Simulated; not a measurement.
# ZnSiAs₂ splits light in two

ZnSiAs₂ (space group I4̄2d, No. 122), a = 5.586 Å and c = 10.914 Å. The run used PBEsol and spin–orbit coupling, for independent particles, on a mesh of 8 × 8 × 8 k-points with the bands interpolated in between.

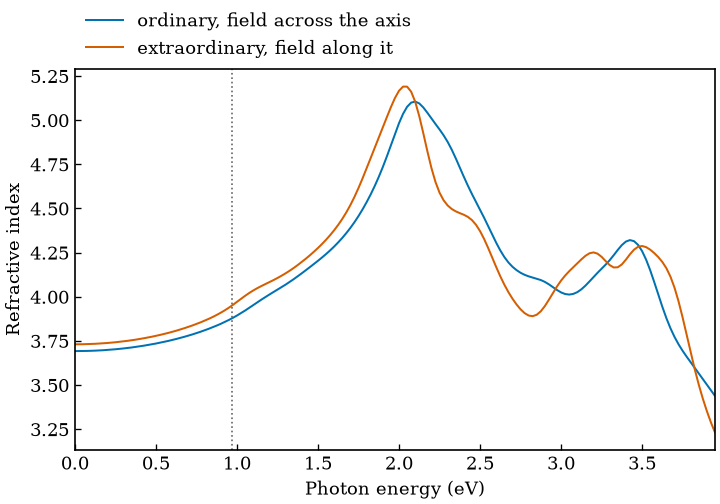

In this calculation the crystal is optically positive below the gap: light polarised along the optic axis sees the higher index, and the difference far below the gap is 0.039. At 0.9 eV, just below the smallest vertical gap of 0.97 eV, it is 0.063. The dotted line marks that gap. Local fields are left out. They act differently on the two directions and can change the difference.

Excitons, which would raise the index near the gap, are left out. PBEsol as a rule gives too small a gap, and with it too large a refractive index. The structure is taken as given: this run doesn't tell whether it is the form that the compound takes at room conditions.

The run (SCF, optical response and bands, PBEsol, spin-orbit, ZnSiAs2, 8 atoms, k-mesh 6×6×6, cutoff 420 eV, dense mesh 8×8×8) took 6 min on 16 threads of Arm Neoverse V2, shared host.
